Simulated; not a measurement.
# Magnetic state of FeI2 from several starts

Wanted: the moments of FeI2 and the energy of each order that was tried.

Calculated with an electronic-structure code; PBEsol; plane-wave spin-polarised DFT, collinear, default PAW files, self-consistent single point.

In doubt: warnings of the run leave room for a lower electronic state (step 3), so energies may not be the lowest and differences between runs may mislead.

## (1) The starting structure

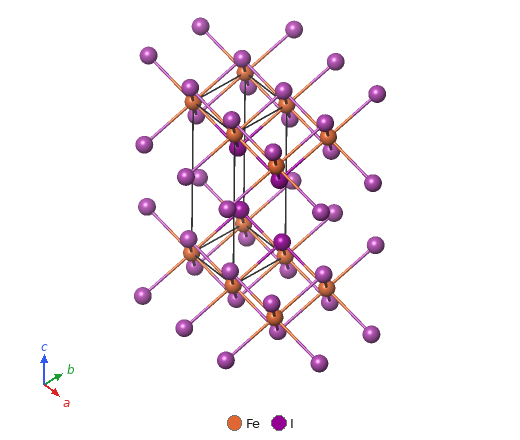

Start, viewed slightly off an axis; iron orange, iodine purple. 2×1×1 cells are drawn. Some periodic images of atoms are drawn too.

## (2) Run 1 (ferro +)

A self-consistent run from these starting moments shows which magnetic state they lead to.

All moments start parallel, the simplest order.

Contents of input.yaml:

```yaml
crystal:
  lattice:
    - [4.0375650635, 0.0, 0.0]
    - [-2.0187825317, 3.4966339144, 0.0]
    - [0.0, 0.0, 7.04060131]
  atoms:
    - { symbol: Fe, position: [0.0, 0.0, 0.0], spin: 4.0 }
    - { symbol: I, position: [0.33333333, 0.66666667, 0.2271585] }
    - { symbol: I, position: [0.66666667, 0.33333333, 0.7728415] }
magnetization:
  spin_polarized: true
kpoints:
  mp_grid: { grid: [10, 10, 6] }
hamiltonian:
  xc: pbesol
scf:
  occupations: { method: fermi_dirac, width: 0.05 }
checkpoint:
  write: ground.run
  compress: false
  write_wavefunctions: false
  write_every: 100000
```

Command:

```bash
$ dft run input.yaml --threads 4 --pin off --max-ram 8192MiB --backend cpu --events-out ev --progress --plain --runs-dir out
```

Numbers of over 12 decimals in the logs are rounded to 6 here.

The program printed:

```text
Engine: dft, x86_64-unknown-linux-gnu
Pseudopotentials: kind: paw
Pseudopotential: Fe, paw, valence charge 16, recommended cutoff 420 eV (normal), Fe.paw
Pseudopotential: I, paw, valence charge 17, recommended cutoff 420 eV (normal), I.paw
Functional definition: PBEsol
  exchange = pbesol_x
  correlation = pbesol_c
Crystal: 3 atoms, lattice volume = 99.398 Å³
Basis set: ecut = 420 eV, 1955 PW (Γ)
Bands: 33, of which v1, the nominal top of the filled ones, is band 25 counted from 1 (24 counted from 0)
Symmetry: 12 space group operations
Space group: P-3m1 (ITA 164), of the structure as read, at distance tolerance 4.6e-5 Å
Magnetic group: BNS 164.85 (UNI 1315), of the structure as read, at distance tolerance 4.6e-5 Å
k-points: 72 of 600
Non-local potential: Fe, projectors of the file, l = 0: 3, l = 1: 2, l = 2: 3, l = 3: 1
Non-local potential: I, projectors of the file, l = 0: 2, l = 1: 2, l = 2: 2, l = 3: 2
PAW form: soft (Blöchl's): semilocal exchange-correlation on the pseudo side does not see the compensation charge
PAW frozen core: Fe, regenerated for the run's functional, and the local potential with it (the file was generated under x = pbe(κ = 0.804, μ = 0.219515), c = pbe(β = 0.066725))
PAW frozen core: I, regenerated for the run's functional, and the local potential with it (the file was generated under x = pbe(κ = 0.804, μ = 0.219515), c = pbe(β = 0.066725))
PAW one-centre angular grid: Fe, 590 points (default); XC on 64 Gauss nodes
PAW one-centre angular grid: I, 590 points (default); XC on 64 Gauss nodes
Initial density: superposition of atomic densities (chi_scale 0.1, normalization cell, long waves kept (reshape's long-wave potential 0.12 eV rms))
Starting moments: Σ|m| = 4 μB on 1 of 3 sites
Initial wavefunctions: pseudopotential atomic-orbital guess
Functional: x = pbesol(κ = 0.804, μ = 0.123457), c = pbesol(β = 0.046)
SCF iter   1: F=—  HF=-19313.630290 eV  |F-HF|=—  |Δ(HF+E_count)|=         —  Δρ=7.41e-2 (↑1.72e-2 ↓7.41e-2)  dr2=1.30e1  dr2_m=9.06e-1  M=3.208 μB ∫|m|=3.211 μB  β_m=0.30  ethr=3.10e-3  ⟨swp⟩=7.9  Hψ=21907  notcnv=0  defer=3
Mixer restart at iter 1: flushing history
preconditioner: auto → Kerker (q_TF=auto, 2.433 Å⁻¹)  [metal: Δε(μ)=0.000 eV  Ē_g=8.949 eV  σ=0.050 eV  W_gap=0.00  n_scr=22 (ndim 8)  ℏωp=17.5 eV  f_vac=0.145  D(μ)=8.56/eV (n_scr^D=98)]
spin=Collinear: Kerker preconditioning applied to the charge; magnetization (m = ρ↑ − ρ↓) channel mixes plain (no charge-response kernel on spin).
SCF iter   2: F=—  HF=-19313.876250 eV  |F-HF|=—  |Δ(HF+E_count)|=   2.46e-1  Δρ=2.09e-2 (↑1.06e-2 ↓2.09e-2)  dr2=2.68e0  dr2_m=7.07e-2  M=3.828 μB ∫|m|=3.833 μB  β_m=0.35  ethr=3.10e-3  ⟨swp⟩=3.1  Hψ=11129  notcnv=0  defer=198
SCF iter   3: F=—  HF=-19313.714199 eV  |F-HF|=—  |Δ(HF+E_count)|=   1.62e-1  Δρ=1.12e-2 (↑7.18e-3 ↓1.12e-2)  dr2=1.15e0  dr2_m=1.25e-2  M=3.969 μB ∫|m|=3.974 μB  β_m=0.51  ethr=3.10e-3  ⟨swp⟩=2.5  Hψ=6806  notcnv=0  defer=198
SCF iter   4: F=—  HF=-19313.490249 eV  |F-HF|=—  |Δ(HF+E_count)|=   2.24e-1  Δρ=7.04e-3 (↑2.97e-3 ↓7.04e-3)  dr2=1.44e-1  dr2_m=6.36e-3  M=4.000 μB ∫|m|=4.014 μB  β_m=0.74  ethr=2.31e-3  ⟨swp⟩=3.0  Hψ=6889  notcnv=0  defer=198
SCF iter   5: F=—  HF=-19313.518338 eV  |F-HF|=—  |Δ(HF+E_count)|=         —  Δρ=4.61e-3 (↑2.57e-3 ↓4.61e-3)  dr2=3.83e-2  dr2_m=9.47e-3  M=4.000 μB ∫|m|=4.015 μB  β_m=0.74  ethr=2.88e-4  ⟨swp⟩=2.6  Hψ=7692  notcnv=0  defer=189
Mixer restart at iter 5: flushing history
SCF iter   6: F=—  HF=-19313.518523 eV  |F-HF|=—  |Δ(HF+E_count)|=   1.85e-4  Δρ=2.13e-3 (↑2.13e-3 ↓1.36e-3)  dr2=1.75e-2  dr2_m=1.50e-3  M=4.000 μB ∫|m|=4.015 μB  β_m=0.87  ethr=7.66e-5  ⟨swp⟩=2.0  Hψ=6403  notcnv=0  defer=189
SCF iter   7: F=—  HF=-19313.519125 eV  |F-HF|=—  |Δ(HF+E_count)|=   6.01e-4  Δρ=1.61e-3 (↑1.61e-3 ↓1.19e-3)  dr2=1.03e-2  dr2_m=6.44e-5  M=4.000 μB ∫|m|=4.015 μB  β_m=0.73  ethr=3.51e-5  ⟨swp⟩=2.0  Hψ=9150  notcnv=0  defer=189
SCF iter   8: F=—  HF=-19313.517370 eV  |F-HF|=—  |Δ(HF+E_count)|=   1.75e-3  Δρ=9.74e-4 (↑4.91e-4 ↓9.74e-4)  dr2=6.49e-3  dr2_m=8.40e-5  M=4.000 μB ∫|m|=4.015 μB  β_m=0.87  ethr=2.06e-5  ⟨swp⟩=2.0  Hψ=9208  notcnv=0  defer=189
SCF iter   9: F=—  HF=-19313.517573 eV  |F-HF|=—  |Δ(HF+E_count)|=   2.02e-4  Δρ=2.96e-4 (↑2.01e-4 ↓2.96e-4)  dr2=1.22e-3  dr2_m=1.20e-5  M=4.000 μB ∫|m|=4.015 μB  β_m=0.93  ethr=1.30e-5  ⟨swp⟩=2.0  Hψ=6428  notcnv=0  defer=189
SCF iter  10: F=—  HF=-19313.517794 eV  |F-HF|=—  |Δ(HF+E_count)|=   2.21e-4  Δρ=2.27e-4 (↑6.75e-5 ↓2.27e-4)  dr2=1.13e-4  dr2_m=8.82e-6  M=4.000 μB ∫|m|=4.015 μB  β_m=0.97  ethr=2.44e-6  ⟨swp⟩=2.0  Hψ=6031  notcnv=0  defer=189
SCF iter  11: F=—  HF=-19313.517826 eV  |F-HF|=—  |Δ(HF+E_count)|=   3.23e-5  Δρ=4.32e-5 (↑2.83e-5 ↓4.32e-5)  dr2=5.63e-6  dr2_m=1.92e-7  M=4.000 μB ∫|m|=4.015 μB  β_m=0.98  ethr=2.27e-7  ⟨swp⟩=2.0  Hψ=6068  notcnv=0  defer=189
SCF iter  12: F=—  HF=-19313.517832 eV  |F-HF|=—  |Δ(HF+E_count)|=   6.24e-6  Δρ=1.82e-5 (↑1.18e-5 ↓1.82e-5)  dr2=1.06e-6  dr2_m=5.40e-8  M=4.000 μB ∫|m|=4.015 μB  β_m=0.99  ethr=1.13e-8  ⟨swp⟩=2.0  Hψ=7226  notcnv=0  defer=190
SCF iter  13: F=—  HF=-19313.517834 eV  |F-HF|=—  |Δ(HF+E_count)|=   1.71e-6  Δρ=5.29e-6 (↑4.23e-6 ↓5.29e-6)  dr2=1.05e-7  dr2_m=4.21e-9  M=4.000 μB ∫|m|=4.015 μB  β_m=1.00  ethr=2.13e-9  ⟨swp⟩=2.7  Hψ=7773  notcnv=0  defer=190
SCF iter  14: F=-19313.517834 eV  HF=-19313.517834 eV  |F-HF|=2.18e-9  |Δ(HF+E_count)|=   2.33e-7  Δρ=3.09e-6 (↑1.33e-6 ↓3.09e-6)  dr2=2.21e-8  dr2_m=1.09e-9  M=4.000 μB ∫|m|=4.015 μB  ethr=2.00e-10  ⟨swp⟩=1.0  Hψ=11572  notcnv=0
SCF 1 converged in 14 iterations: F = -19313.517834 eV  dr2 = 2.21e-8
  greatest PAW one-centre occupation: 1.004 electrons in one spin orbital (limit 2), on the Fe atom at site 0 (counted from 0), in its partial waves of l = 1
SCF converged after 14 iterations
Magnetization: 4.0000 μB (27.0000 up, 23.0000 down)
Absolute magnetization: 4.0158 μB (∫|ρ↑−ρ↓|, with the PAW one-centre terms)
Spin contamination: 0.0202 ħ² per cell (⟨S²⟩ above its minimum at these occupations)
Per-site moments (μB) at R_I (Å): [(3.436783, 1.166131), (0.160591, 1.166131), (0.160591, 1.166131)]
Free energy (F): -19313.517834 eV
Harris-Foulkes:  -19313.517834 eV  (|F-HF|=2.18e-9)
Internal energy: -19313.490818 eV  (E = F + TS)
E sigma→0 (E₀):  -19313.504326 eV
Entropy (-TS):   -0.027017 eV (-9.006 meV/atom)
Fermi energy:    7.044208 eV
--- Per-component energies (eV) ---
  E_band       = -1147.732695
  E_kinetic    = 718.715614
  E_local      = -8006.804755  (includes V_loc(G=0)·N_el)
  E_nonlocal   = 53.970531
  E_hartree    = 3813.703238
  E_xc         = -366.342723
  E_vxc        = -401.499764  (∫ρ·V_xc dr)
  E_paw        = -10813.515306  (= ΣΔE_a)
  E_vpaw       = -1139.530269  (= ΣTr[D̂ρ^β])
  E_aug_tail   = 0.000956  (compensation charges beyond the density's cutoff)
  E_ewald      = -4714.221859
  E_core_change = 1.003486  (= ΣΔE_core)
  E_smearing   = -0.027017  (= −TS)
  E_closure    = -0.000000  (closes the sum)
  Σ components = -19313.517834   (vs F -19313.517834, Δ=0.00e0)
```

The job ended after 14 s (4 threads of Intel Xeon Platinum 8259CL at 2.50GHz (Skylake/Cascade Lake), shared host; peak memory 0.83 GiB).

Reading the cycles: dr2 is the Hartree energy of the density residual (eV), the measure of convergence; HF is the Harris–Foulkes estimate of the energy, which meets the free energy F at convergence.

Site moment by atom:

```
atom  site moment (μB)
 Fe1              3.44
  I2              0.16
  I3              0.16
```

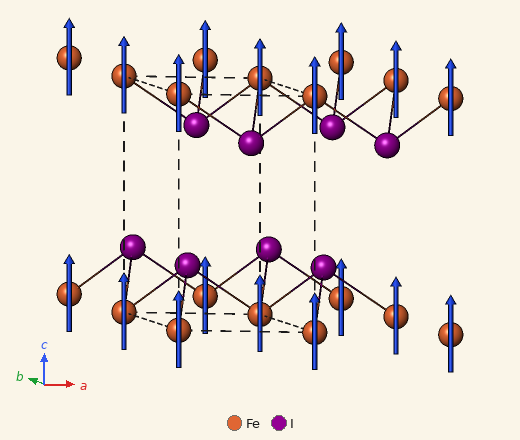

Site moment as arrows, the longest 3.44 μB. Up and down stand for the sign. Arrows give size and sign along the axis of quantisation, drawn up and down the page. Bonds to atoms that aren't drawn are left out. 2×2×1 cells are drawn. Some periodic images of atoms are drawn too.

The run ends ferromagnetic, with moments up to 3.44 μB.

## (3) Run 2 (antiferro q=(0,1/2,0) +−)

Wavevectors q are in fractions of the reciprocal vectors of the first cell as typed.

Now an order with opposed moments, at the same cutoff and smearing.

The cell is doubled to 6 atoms to hold this order.

input.yaml, the sections that differ from step 2:

```yaml
crystal:
  lattice:
    - [4.0375650635, 0.0, 0.0]
    - [-4.0375650634, 6.9932678288, 0.0]
    - [0.0, 0.0, 7.04060131]
  atoms:
    - { symbol: Fe, position: [0.0, 0.0, 0.0], spin: 4.0 }
    - { symbol: Fe, position: [0.0, 0.5, 0.0], spin: -4.0 }
    - { symbol: I, position: [0.33333333, 0.333333335, 0.2271585] }
    - { symbol: I, position: [0.33333333, 0.833333335, 0.2271585] }
    - { symbol: I, position: [0.66666667, 0.166666665, 0.7728415] }
    - { symbol: I, position: [0.66666667, 0.666666665, 0.7728415] }
kpoints:
  mp_grid: { grid: [10, 5, 6] }
# magnetization, hamiltonian, scf, checkpoint: as in step 2
```

The program printed:

```text
[...]
Crystal: 6 atoms, lattice volume = 198.797 Å³
Basis set: ecut = 420 eV, 3885 PW (Γ)
Bands: 65, of which v1, the nominal top of the filled ones, is band 50 counted from 1 (49 counted from 0)
Symmetry: 4 space group operations
[...]
k-points: 96 of 300
[...]
Starting moments: Σ|m| = 8 μB on 2 of 6 sites
Starting magnetic order: antiferromagnet; a translation exchanges its spin sublattices: spin-degenerate at every k-point
[...]
SCF iter   1: F=—  HF=-38627.304718 eV  |F-HF|=—  |Δ(HF+E_count)|=         —  Δρ=5.52e-2 (↑5.52e-2 ↓5.52e-2)  dr2=2.70e1  dr2_m=1.99e0  M=0.000 μB ∫|m|=5.858 μB  β_m=0.30  ethr=3.10e-3  ⟨swp⟩=7.1  Hψ=25475  notcnv=0  defer=130
[...]
SCF iter  14: F=-38626.985313 eV  HF=-38626.985313 eV  |F-HF|=9.27e-9  |Δ(HF+E_count)|=   2.55e-8  Δρ=3.26e-6 (↑3.26e-6 ↓3.26e-6)  dr2=2.87e-8  dr2_m=8.91e-9  M=0.000 μB ∫|m|=7.308 μB  ethr=6.33e-11  ⟨swp⟩=1.0  Hψ=16165  notcnv=0
SCF 1 converged in 14 iterations: F = -38626.985313 eV  dr2 = 2.87e-8
[...]
WARN: an SCF from ferromagnetic starting moments (-4.00, -4.00, 0.00, 0.00, 0.00, 0.00 Bohr magnetons, atom by atom) was not made, by what the run has read of turns of its moments that order reads lower: the deck asks for what bars it, or types moments that do (magnetization.spin_polarized, in the input reference, names some of the keys), or the run goes by scf.lower_state_search: light, the default, which as a rule tries one only behind a close that has lost an order of both signs, or on which an open d or half-filled 4f shell of a PAW file has lost a moment that was set nearer to Hund's than to what is left; [rest of the remark cut]
SCF converged after 14 iterations
Magnetization: 0.0000 μB (50.0000 up, 50.0000 down)
Absolute magnetization: 7.3069 μB (∫|ρ↑−ρ↓|, with the PAW one-centre terms)
[...]
Per-site moments (μB) at R_I (Å): [(3.375406, 1.166131), (-3.375406, 1.166131), (-0.034105, 1.166131), (0.034105, 1.166131), (0.034105, 1.166131), (-0.034105, 1.166131)]
Free energy (F): -38626.985313 eV
[...]
Internal energy: -38626.912875 eV  (E = F + TS)
E sigma→0 (E₀):  -38626.949094 eV
Entropy (-TS):   -0.072437 eV (-12.073 meV/atom)
Fermi energy:    7.132690 eV
[...]
```

Wall time 33 s (4 threads); peak memory 1.9 GiB; 2.1 min of CPU time.

Site moment by atom:

```
atom  site moment (μB)
 Fe1              3.38
 Fe2             -3.38
  I3             -0.03
  I4              0.03
  I5              0.03
  I6             -0.03
```

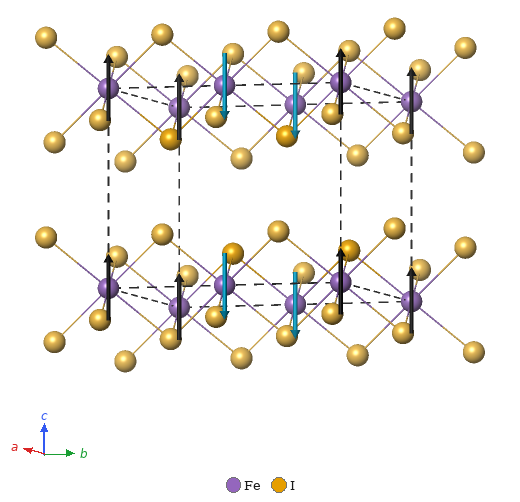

Site moment as arrows, the longest 3.38 μB. Up and down stand for the sign. Arrows give size and sign along the axis of quantisation, drawn up and down the page. The two directions have two colours. Some periodic images of atoms are drawn too.

The run ends antiferromagnetic, with moments up to 3.38 μB, 8.39 meV an atom above the first run in free energy.

## (4) The states side by side

Lowest of the starts tried; no proof of the ground state. Ranking, by row:

```
             typed order        final state  order kept  energy over the lowest (meV an atom)  energy (meV a magnetic atom)  largest moment (μB)  net moment (μB a cell)  atoms
                 ferro +      ferromagnetic         yes                                     0                             0                3.437                       4      3
antiferro q=(0,1/2,0) +-  antiferromagnetic         yes                                 8.393                         25.18                3.375                       0      6
```

## (5) Summary of results

| Quantity | Value |
| --- | --- |
| lowest state found | ferromagnetic (typed ferro +) |
| largest site moment in that state | 3.44 μB |
| net moment a cell in that state | 4 μB |
| next state | antiferromagnetic, 25.2 meV a magnetic atom higher |

In words: Of the runs that finished, the ferromagnetic state from the start «ferro +» lies lowest, with moments up to 3.44 μB, 25 meV a magnetic atom below the next, an antiferromagnetic state. The moments on Fe change by no more than 2 % between the orders, so they keep their size. These are free energies at a smearing of 0.05 eV; extrapolated to zero width the step to the next state is 29.8 meV a magnetic atom.

Caveats: Only free energies at a smearing of 0.05 eV are compared; with states at the Fermi level the differences shift at zero width. Only 2 distinct end states were reached, which is no proof of the ground state: further patterns and wavevectors are not in the ranking. The cell is a computed entry of a database, at its computed volume; whether it is the phase that this substance takes at low temperature was not checked, so the results belong to this structure alone. This state has no gap, for one spin at least. Whether the real crystal is a metal was not checked: correlation or a distortion that this level or cell lacks can open a gap in such compounds.

[Logs and program files are shortened in this print: banners, set-up blocks, solver, clock and traceback lines can be left out without a mark of their own.]

[Logs are printed without paths, hosts, clocks, repeated set-up lines and the standing remarks that a program may print on its own settings, such as how far it seeks lower states.]

[Hosts, paths, dates, database ids (printed as entryN), source tags and the programs' standing remarks are cut or masked in the printed files.]

[Where a cell is said to come from a database of computed structures, the database is the Materials Project.]
